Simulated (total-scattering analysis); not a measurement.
# Which pairs make the peaks of G(r)? The case of disordered SiO₂

The sample is disordered SiO₂ at 1840 K, 576 atoms in a periodic box. The method: classical molecular dynamics, Morse and Coulomb pair potential with partial charges (Pedone, Malavasi, Menziani, Cormack and Segre, J. Phys. Chem. B 110, 11780 (2006)). The density is 2.43 g/cm³. All curves are averages over 5.2 ps.

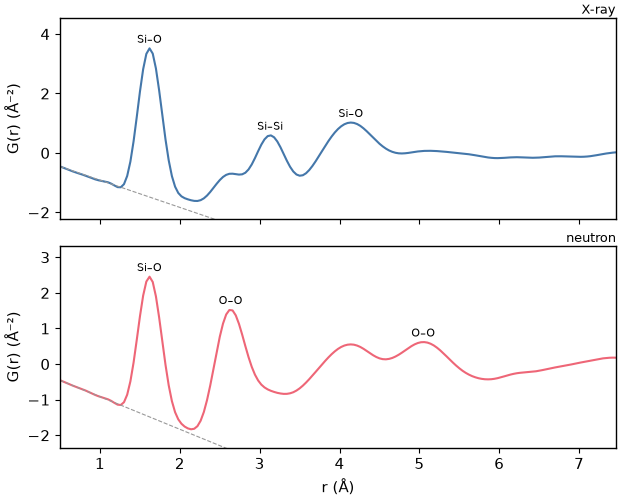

In the X-ray curve the peak at 1.62 Å comes mainly from Si–O pairs, that at 3.13 Å from Si–Si pairs and that at 4.14 Å from Si–O pairs. In the neutron curve the peak at 1.62 Å comes mainly from Si–O pairs, that at 2.64 Å from O–O pairs and that at 5.05 Å from O–O pairs. X-rays bring out Si–Si (22 % of their weight at Q = 0, 7 % for neutrons), neutrons O–O (54 % against 28 %). At small r no two atoms meet, and G(r) follows −4πρ₀r (dashed) with ρ₀ = 0.0730 atoms per Å³. Measured curves are checked by that slope. The curves include the broadening of a measurement up to Q = 20 Å⁻¹ with a Lorch window.

Values given without a source come from calculations.

Cost of the run (LAMMPS, dynamics of 58198 steps in all, SiO2, 576 atoms): 3.6 min of wall time on 1 thread of Arm Neoverse V1, shared host.
